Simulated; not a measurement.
**Run report: RbBH$_{4}$, geometry relaxation (part 1 of 2)**

The run: geometry relaxation of RbBH$_{4}$ (I-42m, 12 atoms in the cell). Method and program: DFT, PBE, plane-wave PAW, default files, scalar-relativistic, frozen cores, no spin polarisation.

The structure derives from an entry of the Crystallography Open Database. It belongs to a series of runs on one base structure; here: ions relaxed at fixed cell. Figures and captions count atoms from 1; the log counts them from 0 in places.

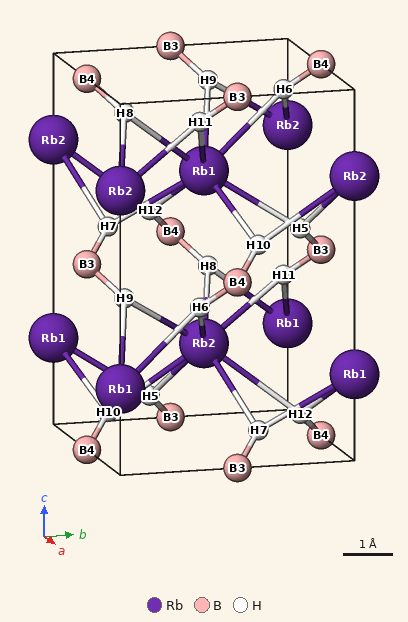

The input geometry (ball-and-stick view of the cell 2 times as large as that of the calculation, set on its symmetry axes, seen slightly off an axis; atoms are numbered from 1 in the order of the input).

## The input
```yaml
crystal:
  lattice:
    - [-2.50285, 2.50285, 3.90805]
    - [2.50285, -2.50285, 3.90805]
    - [2.50285, 2.50285, -3.90805]
  atoms:
    - { symbol: Rb, position: [0.2329, 0.2329, 0.0] }
    - { symbol: Rb, position: [0.7671, 0.7671, 0.0] }
    - { symbol: B, position: [0.5, 0.0, 0.5] }
    - { symbol: B, position: [0.0, 0.5, 0.5] }
    - { symbol: H, position: [0.4551, 0.2043, 0.5] }
    - { symbol: H, position: [0.7957, 0.2957, 0.2508] }
    - { symbol: H, position: [0.7043, 0.9551, 0.5] }
    - { symbol: H, position: [0.0449, 0.5449, 0.7492] }
    - { symbol: H, position: [0.5449, 0.0449, 0.7492] }
    - { symbol: H, position: [0.2043, 0.4551, 0.5] }
    - { symbol: H, position: [0.2957, 0.7957, 0.2508] }
    - { symbol: H, position: [0.9551, 0.7043, 0.5] }
kpoints:
  mp_grid: { grid: [8, 8, 8] }
scf:
  occupations: { method: fermi_dirac, width: 0.02 }
hamiltonian:
  xc: pbe
  pseudopotentials: { kind: paw, frozen_core: stored }
output:
  forces: true
  stress: true
  populations: true
  efg:
    quadrupole_moments_barn: { Rb: 0.1335, B: 0.04059, H: 0.00285783 }
relax:
  f_tol: 0.02
  max_steps: 60
```

Launch command:
```bash
dft run input.yaml --threads 1 --pin off --max-ram 3072MiB --backend cpu --events-out ev --progress --plain --runs-dir out
```

## The program's output
```
Warning: output.stress: scf.convergence.dr2_threshold = 1e-7 eV (the SCF's general default) is looser than the 1.2e-9 eV advised for a printed stress (1e-10 eV for each atom of the cell: 12). What an SCF threshold leaves in a stress goes as its square root, and in the free energy as the threshold itself, and one threshold admits the most on a small cell: of the crystals measured, under no hybrid functional and no lock of the moments, on runs that ended without the residual-converged pass, on stresses that held no estimate of that error, the worst erred by over 100 MPa in a component at 1e-7 eV an atom and by under 5 at 1e-10. Every solve of this run answers to scf.convergence.dr2_threshold, and the tensor of one is reported: a single SCF on the reported geometry and on this run's grids (its basis.xc_grid and basis.ecutrho_ratio typed), with scf.convergence.dr2_threshold at 1.2e-9 eV or tighter, prints it and tightens no other solve. Else set scf.convergence.dr2_threshold to 1.2e-9 eV or tighter. The threshold is an SCF's pass mark: one that does not reach it within its budget of iterations ends unconverged, or closes short of it on a stop that the run arms, and scf.convergence.dr2_threshold's page says what that costs each kind of run
Rb: output.efg is read without spin–orbit coupling, which moves field gradients at and beside such atoms by some per cent and up to a factor of two; PAW files take it under magnetization.noncollinear and magnetization.spin_orbit
Engine: dft, x86_64-unknown-linux-gnu
Pseudopotentials: kind: paw
Pseudopotential: Rb, paw, valence charge 9, recommended cutoff 420 eV (normal), Rb.paw
Pseudopotential: B, paw, valence charge 3, recommended cutoff 420 eV (normal), B.paw
Pseudopotential: H, paw, valence charge 1, recommended cutoff 420 eV (normal), H.paw
Functional definition: PBE
  parameter kappa = 0.804
  parameter beta = 0.06672455060314922
  exchange = pbe_x(kappa = kappa, mu = beta*pi^2/3)
  correlation = pbe_c(beta = beta)
Crystal: 12 atoms, lattice volume = 97.924 Å³
Basis set: ecut = 420 eV, 1921 PW (Γ), exchange–correlation on 72×72×72 points (8 copies of the dense FFT grid, shifted against one another)
Bands: 28, of which v1, the nominal top of the filled ones, is band 16 counted from 1 (15 counted from 0)
Symmetry: 8 space group operations
Space group: I-42m (ITA 121), of the structure as read, at distance tolerance 4.6e-5 Å
k-points: 59 of 512 (time reversal used)
Non-local potential: Rb, projectors of the file, l = 0: 3, l = 1: 2, l = 2: 2
Non-local potential: B, projectors of the file, l = 0: 2, l = 1: 2, l = 2: 1
Non-local potential: H, projectors of the file, l = 0: 2, l = 1: 1
PAW form: soft (Blöchl's): semilocal exchange-correlation on the pseudo side does not see the compensation charge
PAW one-centre angular grid: Rb, 110 points (default); XC on 64 Gauss nodes
PAW one-centre angular grid: B, 110 points (default); XC on 64 Gauss nodes
PAW one-centre angular grid: H, 110 points (default); XC on 64 Gauss nodes
Initial density: superposition of atomic densities (neutral atoms: chi_scale 0, normalization atom), corrected by the library's trained network
Initial wavefunctions: pseudopotential atomic-orbital guess
Functional: x = pbe(κ = 0.804, μ = 0.2195149727645171), c = pbe(β = 0.06672455060314922)
SCF iter   1: F=—  HF=-6973.004185 eV  |F-HF|=—  |Δ(HF+E_count)|=         —  Δρ=9.14e-4  dr2=6.45e-4  ethr=1.77e-3  ⟨swp⟩=7.6  Hψ=9901  notcnv=0  defer=15
preconditioner: auto → none  [insulator: Δε(μ)=5.512 eV  Ē_g=14.949 eV  σ=0.020 eV  W_gap=1.00  n_scr=14 (ndim 8)  ℏωp=19.9 eV  f_vac=0.002  D(μ)=0.00/eV (n_scr^D=0)  ε∞_Penn≈2.8]
SCF iter   2: F=—  HF=-6973.007550 eV  |F-HF|=—  |Δ(HF+E_count)|=   3.37e-3  Δρ=4.53e-4  dr2=1.53e-4  ethr=2.02e-6  ⟨swp⟩=3.0  Hψ=4003  notcnv=0  defer=274
SCF iter   3: F=—  HF=-6973.008047 eV  |F-HF|=—  |Δ(HF+E_count)|=   4.97e-4  Δρ=2.44e-4  dr2=2.79e-5  ethr=4.77e-7  ⟨swp⟩=2.0  Hψ=1784  notcnv=0  defer=274
SCF iter   4: F=—  HF=-6973.008303 eV  |F-HF|=—  |Δ(HF+E_count)|=   2.56e-4  Δρ=3.69e-5  dr2=1.99e-6  ethr=3.12e-8  ⟨swp⟩=4.0  Hψ=6135  notcnv=0
iter 5 did not close the SCF: its close was put off for the readings that it lacked (scf_convergence_deferred on its scf_iter line)
SCF iter   5: F=-6973.008302 eV  HF=-6973.008302 eV  |F-HF|=3.34e-7  |Δ(HF+E_count)|=   4.00e-7  Δρ=1.51e-5  dr2=4.15e-7  ethr=6.22e-9  ⟨swp⟩=2.6  Hψ=2119  notcnv=0  defer=277
SCF iter   6: F=-6973.008302 eV  HF=-6973.008302 eV  |F-HF|=7.52e-8  |Δ(HF+E_count)|=   1.18e-7  Δρ=7.04e-6  dr2=9.53e-8  ethr=1.30e-9  ⟨swp⟩=1.9  Hψ=4309  notcnv=0
SCF 1 converged in 6 iterations: F = -6973.008302 eV  dr2 = 9.53e-8
  greatest PAW one-centre occupation: 0.974 electrons in one spin orbital (limit 2), on the Rb atom at site 1 (counted from 0), in its partial waves of l = 0
relax step   1: F+E_penalty+E_count = -6973.00830210 eV  Δ(F+E_penalty+E_count) = +0.000e0 eV  max|allowed force component| = 1.968e0 eV/Å  Δτ_max = 0.0000 Å  (6 SCF iters, dr2 threshold 1.00e-5 eV, accepted)
Initial density: handed on by an earlier stage of this run
Initial wavefunctions: those handed on with the density
iter 1 solved again at ethr=1.53e-3 eV; its pass at ethr=3.10e-3 eV (dr2=4.90e-1 eV) is discarded
SCF iter   1: F=—  HF=-6974.177789 eV  |F-HF|=—  |Δ(HF+E_count)|=         —  Δρ=2.11e-2  dr2=4.96e-1  ethr=1.53e-3  ⟨swp⟩=1.0  Hψ=9232  notcnv=0  defer=215
preconditioner: auto → none  [insulator: Δε(μ)=4.673 eV  Ē_g=14.707 eV  σ=0.020 eV  W_gap=1.00  n_scr=14 (ndim 8)  ℏωp=19.9 eV  f_vac=0.000  D(μ)=0.00/eV (n_scr^D=0)  ε∞_Penn≈2.8]
SCF iter   2: F=—  HF=-6974.020041 eV  |F-HF|=—  |Δ(HF+E_count)|=   1.58e-1  Δρ=6.59e-3  dr2=3.27e-2  ethr=1.53e-3  ⟨swp⟩=2.1  Hψ=2303  notcnv=0  defer=215
SCF iter   3: F=—  HF=-6974.012520 eV  |F-HF|=—  |Δ(HF+E_count)|=   7.52e-3  Δρ=1.44e-3  dr2=9.09e-4  ethr=1.02e-4  ⟨swp⟩=2.9  Hψ=2655  notcnv=0  defer=255
SCF iter   4: F=—  HF=-6974.012722 eV  |F-HF|=—  |Δ(HF+E_count)|=   2.01e-4  Δρ=2.48e-4  dr2=5.33e-5  ethr=2.84e-6  ⟨swp⟩=2.4  Hψ=2244  notcnv=0  defer=256
iter 5 did not close the SCF: its close was put off for the readings that it lacked (scf_convergence_deferred on its scf_iter line)
SCF iter   5: F=-6974.012723 eV  HF=-6974.012722 eV  |F-HF|=1.06e-6  |Δ(HF+E_count)|=   1.52e-7  Δρ=5.34e-5  dr2=9.68e-7  ethr=1.67e-7  ⟨swp⟩=2.1  Hψ=2119  notcnv=0  defer=256
SCF iter   6: F=-6974.012723 eV  HF=-6974.012723 eV  |F-HF|=1.81e-8  |Δ(HF+E_count)|=   1.36e-6  Δρ=6.39e-6  dr2=3.67e-8  ethr=3.02e-9  ⟨swp⟩=2.0  Hψ=4490  notcnv=0
SCF 2 converged in 6 iterations: F = -6974.012723 eV  dr2 = 3.67e-8
relax step   2: F+E_penalty+E_count = -6974.01272326 eV  Δ(F+E_penalty+E_count) = -1.004e0 eV  max|allowed force component| = 6.532e-1 eV/Å  Δτ_max = 0.1952 Å  (6 SCF iters, dr2 threshold 1.00e-4 eV, accepted)
iter 1 solved again at ethr=3.48e-4 eV; its pass at ethr=3.10e-3 eV (dr2=1.11e-1 eV) is discarded
SCF iter   1: F=—  HF=-6974.172299 eV  |F-HF|=—  |Δ(HF+E_count)|=         —  Δρ=1.00e-2  dr2=1.13e-1  ethr=3.48e-4  ⟨swp⟩=1.0  Hψ=7384  notcnv=0  defer=260
preconditioner: auto → none  [insulator: Δε(μ)=4.638 eV  Ē_g=14.671 eV  σ=0.020 eV  W_gap=1.00  n_scr=14 (ndim 8)  ℏωp=19.9 eV  f_vac=0.000  D(μ)=0.00/eV (n_scr^D=0)  ε∞_Penn≈2.8]
SCF iter   2: F=—  HF=-6974.135065 eV  |F-HF|=—  |Δ(HF+E_count)|=   3.72e-2  Δρ=2.48e-3  dr2=2.84e-3  ethr=3.48e-4  ⟨swp⟩=3.0  Hψ=2542  notcnv=0  defer=260
SCF iter   3: F=—  HF=-6974.135086 eV  |F-HF|=—  |Δ(HF+E_count)|=   2.03e-5  Δρ=1.27e-3  dr2=4.62e-4  ethr=8.89e-6  ⟨swp⟩=2.6  Hψ=2505  notcnv=0  defer=260
SCF iter   4: F=—  HF=-6974.135254 eV  |F-HF|=—  |Δ(HF+E_count)|=   1.68e-4  Δρ=3.24e-4  dr2=5.06e-5  ethr=1.44e-6  ⟨swp⟩=2.0  Hψ=2207  notcnv=0  defer=260
SCF iter   5: F=-6974.135258 eV  HF=-6974.135257 eV  |F-HF|=7.59e-7  |Δ(HF+E_count)|=   3.56e-6  Δρ=6.05e-5  dr2=1.13e-6  ethr=8.33e-8  ⟨swp⟩=4.0  Hψ=4649  notcnv=0
SCF 3 converged in 5 iterations: F = -6974.135258 eV  dr2 = 1.13e-6
relax step   3: F+E_penalty+E_count = -6974.13525825 eV  Δ(F+E_penalty+E_count) = -1.225e-1 eV  max|allowed force component| = 2.283e-1 eV/Å  Δτ_max = 0.1093 Å  (5 SCF iters, dr2 threshold 2.67e-5 eV, accepted)
SCF iter   1: F=—  HF=-6974.146436 eV  |F-HF|=—  |Δ(HF+E_count)|=         —  Δρ=2.38e-3  dr2=4.24e-3  ethr=6.46e-4  ⟨swp⟩=4.7  Hψ=5117  notcnv=0  defer=262
preconditioner: auto → none  [insulator: Δε(μ)=4.862 eV  Ē_g=14.717 eV  σ=0.020 eV  W_gap=1.00  n_scr=14 (ndim 8)  ℏωp=19.9 eV  f_vac=0.000  D(μ)=0.00/eV (n_scr^D=0)  ε∞_Penn≈2.8]
SCF iter   2: F=—  HF=-6974.145519 eV  |F-HF|=—  |Δ(HF+E_count)|=   9.17e-4  Δρ=9.67e-4  dr2=3.40e-4  ethr=1.32e-5  ⟨swp⟩=2.4  Hψ=3171  notcnv=0  defer=262
SCF iter   3: F=—  HF=-6974.145531 eV  |F-HF|=—  |Δ(HF+E_count)|=   1.20e-5  Δρ=3.61e-4  dr2=4.46e-5  ethr=1.06e-6  ⟨swp⟩=2.1  Hψ=2069  notcnv=0  defer=262
SCF iter   4: F=-6974.145539 eV  HF=-6974.145539 eV  |F-HF|=1.23e-7  |Δ(HF+E_count)|=   8.35e-6  Δρ=4.14e-5  dr2=1.12e-6  ethr=1.79e-8  ⟨swp⟩=3.0  Hψ=5933  notcnv=0
SCF 4 converged in 4 iterations: F = -6974.145539 eV  dr2 = 1.12e-6
relax step   4: F+E_penalty+E_count = -6974.14553917 eV  Δ(F+E_penalty+E_count) = -1.028e-2 eV  max|allowed force component| = 4.440e-2 eV/Å  Δτ_max = 0.0475 Å  (4 SCF iters, dr2 threshold 5.74e-6 eV, accepted)
SCF iter   1: F=—  HF=-6974.146529 eV  |F-HF|=—  |Δ(HF+E_count)|=         —  Δρ=8.86e-4  dr2=4.25e-4  ethr=5.69e-6  ⟨swp⟩=3.1  Hψ=4071  notcnv=0  defer=262
preconditioner: auto → none  [insulator: Δε(μ)=4.818 eV  Ē_g=14.709 eV  σ=0.020 eV  W_gap=1.00  n_scr=14 (ndim 8)  ℏωp=19.9 eV  f_vac=0.000  D(μ)=0.00/eV (n_scr^D=0)  ε∞_Penn≈2.8]
SCF iter   2: F=—  HF=-6974.146444 eV  |F-HF|=—  |Δ(HF+E_count)|=   8.51e-5  Δρ=3.71e-4  dr2=5.03e-5  ethr=1.33e-6  ⟨swp⟩=2.0  Hψ=2398  notcnv=0  defer=262
SCF iter   3: F=—  HF=-6974.146452 eV  |F-HF|=—  |Δ(HF+E_count)|=   8.10e-6  Δρ=1.09e-4  dr2=5.06e-6  ethr=1.57e-7  ⟨swp⟩=2.4  Hψ=1976  notcnv=0  defer=262
SCF iter   4: F=—  HF=-6974.146453 eV  |F-HF|=—  |Δ(HF+E_count)|=   5.85e-7  Δρ=1.97e-5  dr2=1.79e-7  ethr=1.58e-8  ⟨swp⟩=2.0  Hψ=1828  notcnv=0  defer=262
SCF iter   5: F=-6974.146453 eV  HF=-6974.146453 eV  |F-HF|=1.97e-10  |Δ(HF+E_count)|=   8.25e-8  Δρ=1.84e-6  dr2=2.28e-9  ethr=3.13e-10  ⟨swp⟩=4.0  Hψ=4688  notcnv=0
SCF 5 converged in 5 iterations: F = -6974.146453 eV  dr2 = 2.28e-9
relax step   5: F+E_penalty+E_count = -6974.14645279 eV  Δ(F+E_penalty+E_count) = -9.136e-4 eV  max|allowed force component| = 4.065e-3 eV/Å  Δτ_max = 0.0056 Å  (5 SCF iters, accepted)
```

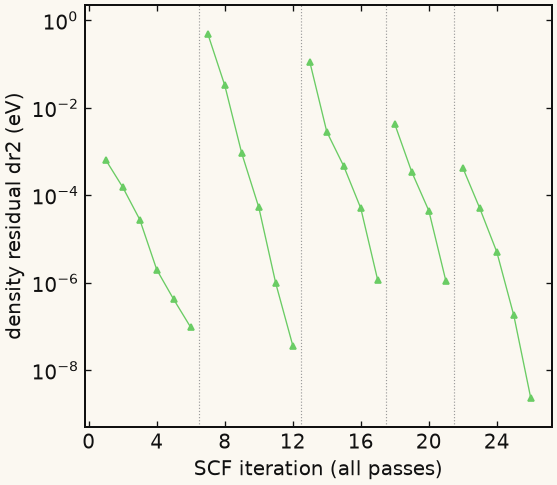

Convergence of the self-consistent field: density residual dr2 against the SCF iteration. The dotted lines part the SCF passes of the relaxation: geometry steps, rejected trials and re-solves on a re-selected basis. The 5 passes take 4 to 6 iterations each, 26 in all.

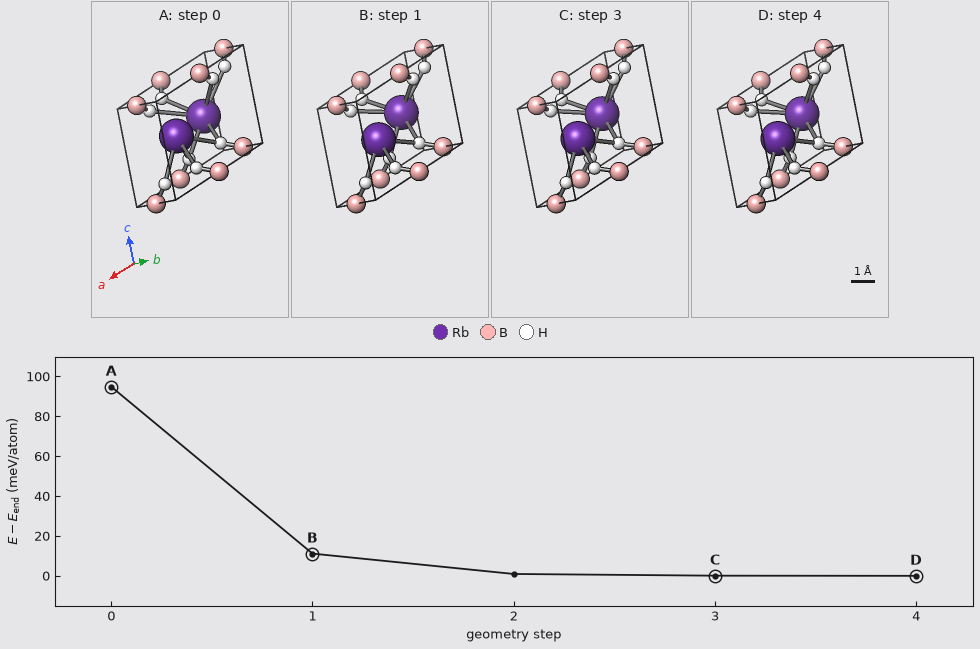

Frames of the relaxation (ball-and-stick view of the reduced cell, seen at an oblique angle) above the curves, on which the letters mark them (the first geometry is step 0 here and step 1 in the log).

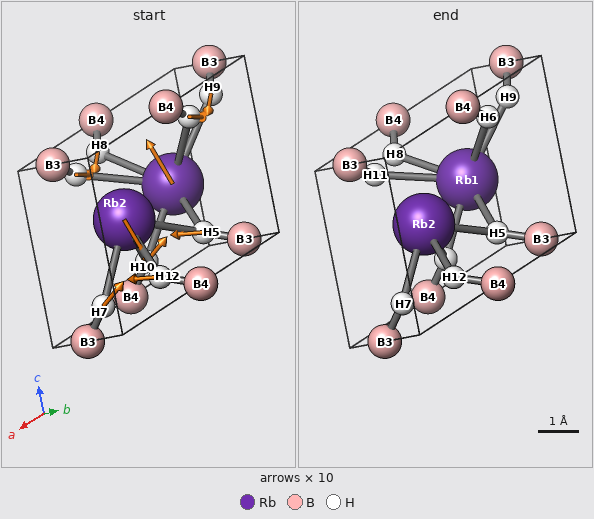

Before (left) and after (right) the relaxation, at one scale (ball-and-stick view of the reduced cell, seen at an oblique angle). The orange arrows give the displacements, magnified 10 times. The largest moves, 0.13 Å, are those of Rb1 and Rb2. By element the largest moves are Rb 0.13 Å, H 0.09 Å. B stays in place. The cell stays as it was. Among the contacts that change: Rb1–H11 2.463 → 2.337 Å, B3–H11 1.080 → 1.169 Å, Rb1–H10 2.314 → 2.337 Å. Among the angles that change: Rb2–H12–B4 129.6° → 126.6°, Rb1–H12–Rb2 95.9° → 98.5°, H6–B4–H8 109.5° → 111.7°. The space group (tolerance 0.01 Å) goes from I-42m (No. 121) to P-4m2 (No. 115). The energy falls by 94.8 meV per atom in 4 geometry steps. Largest force component: 2 eV/Å at the start, 0.0041 eV/Å at the end. (Atoms are counted from 1 in the order of the input.)

Time and hardware: the run behind this (12 atoms in its input) took 38 s of wall time on one thread of Intel Xeon Platinum 8488C (Sapphire Rapids), with a peak memory of 0.51 GiB. The host was shared with other jobs. The program was a development build.
